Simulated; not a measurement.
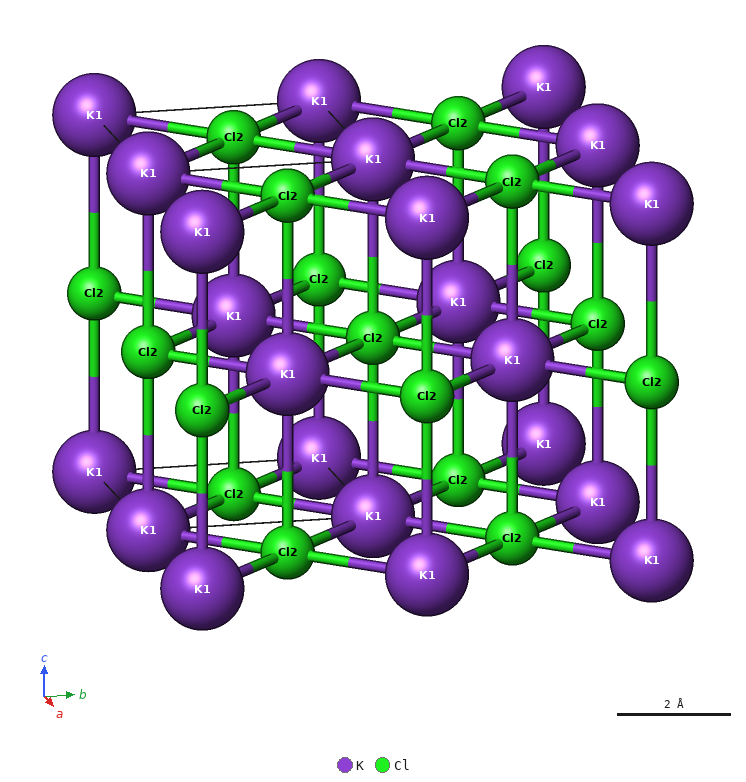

**Figure 1.** The input geometry (ball-and-stick view of the cell 2 times as large as that of the calculation, set on its symmetry axes, repeated 2 × 2 × 1, seen slightly off an axis; atoms are numbered from 1 in the order of the input). An atom can appear more than once, as a periodic image.

## Run report: KCl, single-point calculation

- system: KCl (2 atoms in the cell)
- method: DFT PBE, scalar-relativistic, plane waves, PAW, no spin polarisation

The structure derives from an entry of the Crystallography Open Database. It belongs to a series of runs on one base structure; here: strain -0.080 along x and y, +0.040 along z, atoms carried along. Figures and captions count atoms from 1; the log counts them from 0 in places.

## Input
```yaml
crystal:
  lattice:
    - [0.0, 2.903612, 3.282344]
    - [2.903612, 0.0, 3.282344]
    - [2.903612, 2.903612, 0.0]
  atoms:
    - { symbol: K, position: [0.0, 0.0, 0.0] }
    - { symbol: Cl, position: [0.5, 0.5, 0.5] }
basis:
  ecutwfc: 420
kpoints:
  mp_grid: { grid: [6, 6, 6] }
hamiltonian:
  xc: pbe
scf:
  occupations: { method: gaussian, width: 0.05 }
output:
  forces: true
  stress: true
  eigenvalues: true
  write_density: true
  write_potential: true
  elf: true
  volumetric_format: npy
```

Launch command:
```bash
dft run input.yaml --threads 1 --pin off --max-ram 2560MiB --backend cpu --events-out ev --progress --plain --runs-dir out
```

## Log
```
Engine: dft, aarch64-unknown-linux-gnu
Pseudopotentials: kind: paw
Pseudopotential: K, paw, valence charge 9, recommended cutoff 420 eV (normal), K.paw
Pseudopotential: Cl, paw, valence charge 7, recommended cutoff 420 eV (normal), Cl.paw
Functional definition: PBE
  parameter kappa = 0.804
  parameter beta = 0.06672455060314922
  exchange = pbe_x(kappa = kappa, mu = beta*pi^2/3)
  correlation = pbe_c(beta = beta)
Crystal: 2 atoms, lattice volume = 55.347 Å³
Basis set: ecut = 420 eV, 1079 PW (Γ), exchange–correlation on 60×60×60 points (8 copies of the dense FFT grid, shifted against one another)
Bands: 12, of which v1, the nominal top of the filled ones, is band 8 counted from 1 (7 counted from 0)
Symmetry: 16 space group operations
Space group: I4/mmm (ITA 139), of the structure as read, at distance tolerance 3.8e-5 Å
k-points: 30 of 216
Non-local potential: K, projectors of the file, l = 0: 3, l = 1: 2, l = 2: 2
Non-local potential: Cl, projectors of the file, l = 0: 2, l = 1: 2, l = 2: 2
PAW form: soft (Blöchl's): semilocal exchange-correlation on the pseudo side does not see the compensation charge
PAW one-centre angular grid: K, 110 points (default); XC on 64 Gauss nodes
PAW one-centre angular grid: Cl, 110 points (default); XC on 64 Gauss nodes
Initial density: superposition of atomic densities (neutral atoms: chi_scale 0, normalization atom), corrected by the library's trained network
Initial wavefunctions: pseudopotential atomic-orbital guess
Functional: x = pbe(κ = 0.804, μ = 0.2195149727645171), c = pbe(β = 0.06672455060314922)
SCF iter   1: F=—  HF=-2621.023659 eV  |F-HF|=—  |Δ(HF+E_count)|=         —  Δρ=3.67e-4  dr2=4.31e-5  ethr=1.77e-3  ⟨swp⟩=6.1  Hψ=2303  notcnv=0
preconditioner: auto → none  [insulator: Δε(μ)=5.456 eV  Ē_g=15.539 eV  σ=0.050 eV  W_gap=1.00  n_scr=14 (ndim 8)  ℏωp=18.7 eV  f_vac=0.069  D(μ)=0.00/eV (n_scr^D=0)  ε∞_Penn≈2.4]
SCF iter   2: F=—  HF=-2621.023211 eV  |F-HF|=—  |Δ(HF+E_count)|=   4.48e-4  Δρ=3.04e-4  dr2=8.63e-5  ethr=2.69e-7  ⟨swp⟩=2.9  Hψ=945  notcnv=0
SCF iter   3: F=—  HF=-2621.023183 eV  |F-HF|=—  |Δ(HF+E_count)|=   2.87e-5  Δρ=9.24e-5  dr2=7.14e-6  ethr=2.69e-7  ⟨swp⟩=2.0  Hψ=546  notcnv=0
SCF iter   4: F=—  HF=-2621.023182 eV  |F-HF|=—  |Δ(HF+E_count)|=   6.88e-7  Δρ=2.52e-5  dr2=2.21e-7  ethr=4.46e-8  ⟨swp⟩=2.0  Hψ=570  notcnv=0
iter 5 did not close the SCF: its close was put off for the readings that it lacked (scf_convergence_deferred on its scf_iter line)
SCF iter   5: F=-2621.023182 eV  HF=-2621.023182 eV  |F-HF|=5.37e-8  |Δ(HF+E_count)|=   2.71e-7  Δρ=1.14e-5  dr2=7.66e-8  ethr=1.38e-9  ⟨swp⟩=2.9  Hψ=607  notcnv=0
SCF iter   6: F=-2621.023182 eV  HF=-2621.023182 eV  |F-HF|=1.24e-8  |Δ(HF+E_count)|=   1.45e-8  Δρ=5.15e-6  dr2=1.66e-8  ethr=4.79e-10  ⟨swp⟩=5.3  Hψ=1908  notcnv=0
SCF 1 converged in 6 iterations: F = -2621.023182 eV  dr2 = 1.66e-8
  greatest PAW one-centre occupation: 0.988 electrons in one spin orbital (limit 2), on the K atom at site 0 (counted from 0), in its partial waves of l = 0
SCF converged after 6 iterations
Free energy (F): -2621.023182 eV
Harris-Foulkes:  -2621.023182 eV  (|F-HF|=1.24e-8)
Internal energy: -2621.023182 eV  (E = F + TS)
E sigma→0 (E₀):  -2621.023182 eV
Fermi energy:    4.506259 eV
--- Per-component energies (eV) ---
  E_band       = -116.401088
  E_kinetic    = 418.552488
  E_local      = -793.112403  (includes V_loc(G=0)·N_el)
  E_nonlocal   = 41.304377
  E_hartree    = 266.017103
  E_xc         = -244.058162
  E_vxc        = -289.237100  (∫ρ·V_xc dr)
  E_paw        = -1441.334713  (= ΣΔE_a)
  E_vpaw       = -25.941347  (= ΣTr[D̂ρ^β])
  E_aug_tail   = 0.000086  (compensation charges beyond the density's cutoff)
  E_ewald      = -868.391958
  E_smearing   = -0.000000  (= −TS)
  E_closure    = 0.000000  (closes the sum)
  Σ components = -2621.023182   (vs F -2621.023182, Δ=0.00e0)
--- Forces (eV/Å), atoms counted from 1 ---
  atom   1  K     -0.00000000     0.00000000     0.00000000
  atom   2  Cl     0.00000000    -0.00000000     0.00000000
  max |Σ_I F_I| component: 5.52e-30 eV/Å
--- Stress (GPa, compression-positive) ---
        7.301144       0.000000       0.000000
        0.000000       7.301144       0.000000
        0.000000      -0.000000       0.237374
  P = ⅓ Tr σ = 4.9466 GPa (49.466 kbar)
--- Band table (eV; the first three rows and the last of 30) ---
  k-point 0: bands = ["-25.1800", "-10.5714", "-8.6568", "-8.6568", "-8.6502", "1.6230", "1.7740", "1.7740", "7.2382", "9.5763", "10.4348", "10.4348"]
  k-point 1: bands = ["-25.1746", "-10.6594", "-8.6609", "-8.6514", "-8.5419", "1.3353", "1.5563", "1.6363", "7.9109", "9.8489", "10.4229", "10.7903"]
  k-point 2: bands = ["-25.1639", "-10.8135", "-8.6813", "-8.6404", "-8.3318", "0.6950", "1.3404", "1.3799", "9.1168", "10.2299", "11.3803", "11.7675"]
  k-point 29: bands = ["-25.1619", "-10.4660", "-8.8516", "-8.7139", "-8.7139", "0.8370", "1.6062", "1.6062", "8.2075", "10.6676", "11.9215", "11.9703"]
```

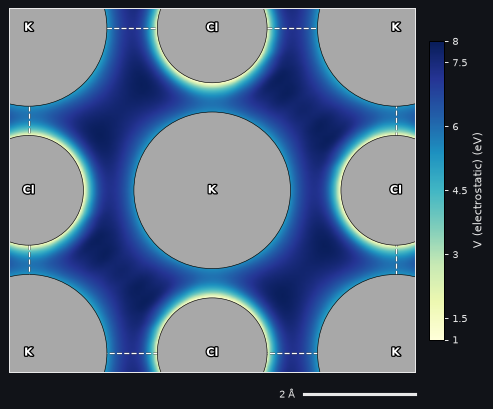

**Figure 2.** Electrostatic potential (local pseudopotential plus Hartree) felt by an electron on the (110) plane of the conventional cell. Grey discs, where drawn, cover atomic cores. The section cuts through K and Cl sites. Outside the cores the potential energy rises away from the atoms and is highest about 1.6 Å from the nearest atoms; outside the discs it spans about 7 eV, and its zero is arbitrary. The fields are those of the smooth PAW valence density.

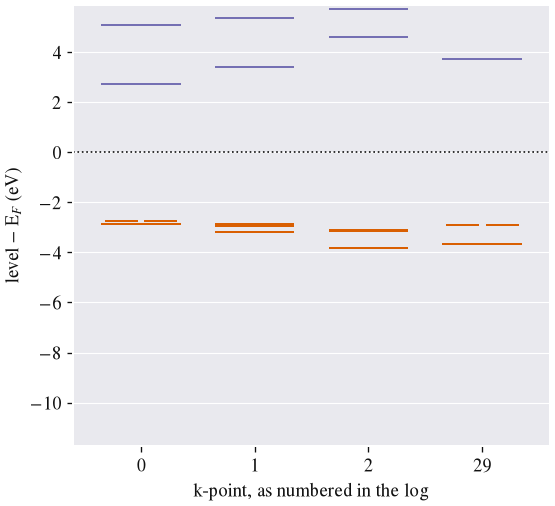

**Figure 3.** Kohn–Sham levels near the Fermi level (dotted) at the few k-points that the log prints; levels within 0.02 eV of each other stand side by side. Among these points the highest filled and lowest empty levels are 5.46 eV apart, which is the gap on the mesh.

## Summary

```tsv
quantity	value
outcome	converged
space group (tolerance 0.01 Å)	I4/mmm (139)
electrons treated	16
free energy	−2621.0232 eV
Fermi energy	4.506 eV
gap on the k-point mesh	5.46 eV
pressure	4.95 GPa
largest force (length of the vector)	under 0.001 eV/Å
hardware	1 thread of Arm Neoverse V1, 24 GiB of memory available, shared host
wall time	1.7 s
peak memory	0.29 GiB
```
